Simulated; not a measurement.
The calculation's input:

```
crystal:
  lattice:
    - [5.3228628033, 0.0, 0.0]
    - [-2.6614314016, 4.6097344085, 0.0]
    - [0.0, 0.0, 4.2938472923]
  atoms:
    - { symbol: Sr, position: [0.0, 0.0, 0.0] }
    - { symbol: Pt, position: [0.5, 0.0, 0.5] }
    - { symbol: Pt, position: [0.5, 0.5, 0.5] }
    - { symbol: Pt, position: [0.0, 0.5, 0.5] }
    - { symbol: Pt, position: [0.3333333333, 0.6666666667, 0.0] }
    - { symbol: Pt, position: [0.6666666667, 0.3333333333, 0.0] }
basis:
  ecutwfc: 500
kpoints:
  mp_grid: { grid: [12, 12, 8] }
hamiltonian:
  xc: r2scan
scf:
  occupations: { method: gaussian, width: 0.1 }
output:
  forces: true
  stress: true
  eigenvalues: true
  write_density: true
  write_potential: true
  elf: true
  volumetric_format: npy
relax:
  adjacent_minimum: "off"
  f_tol: 0.01
  max_steps: 30
  cell: { stress_tol: 0.1, fix: [volume] }
```

Run with:

```sh
dft run input.yaml --threads 1 --pin off --max-ram 2560MiB --backend cpu --events-out ev --progress --plain --runs-dir out
```

Below, planes, directions and counts refer to the conventional cell (a = 5.31 Å, b = 5.31 Å, c = 4.31 Å, α = 90.00°, β = 90.00°, γ = 120.00°).

The fields are those of the run's last geometry, not of the input's.

Space group P6/mmm; changed on purpose from its base cell (volume × 0.94, shape and atoms relaxed); computed pressure about 13 GPa in this cell.

Theory: DFT r2SCAN, scalar-relativistic, plane waves, PAW.

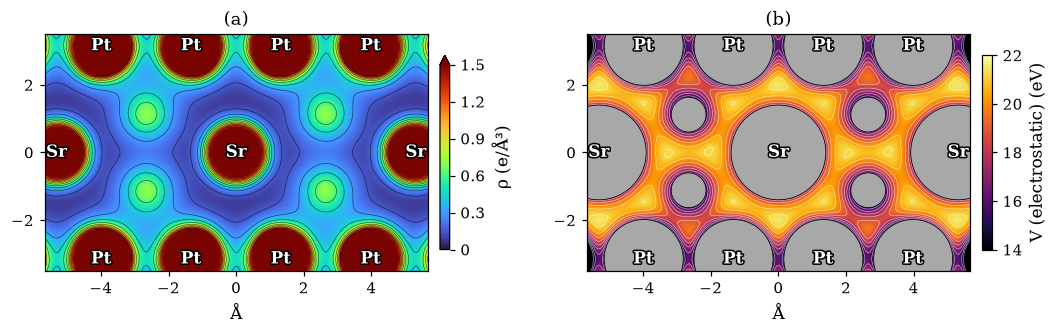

SrPt5. (a) valence electron density; (b) electrostatic potential energy of an electron on the (011) plane of the conventional cell. Grey discs cover the atomic cores in the potential map.

The density is the valence pseudo-density of a PAW calculation; it isn't the true density close to the nuclei.

Read the bonding off the picture.

The plane passes through Sr and Pt nuclei.
Pt–Pt (2.66 Å): ρ is about 0.47 e/Å³ halfway.
Sr–Pt (3.42 Å): ρ is about 0.11 e/Å³ halfway, with its minimum of 0.1 e/Å³ about 1.5 Å from Sr.
Between the atoms the lowest density in this plane is 0.09 e/Å³.
Outside the cores the potential energy rises away from the atoms and is highest about 1.7 Å from the nearest atoms; its zero is arbitrary.

Time and hardware: the r2SCAN fixed-volume relaxation behind this (6 atoms in its input) took 5.8 min (wall time) on one thread of Arm Neoverse V1, with a peak memory of 0.86 GiB. The host was shared, and the program was a development build.
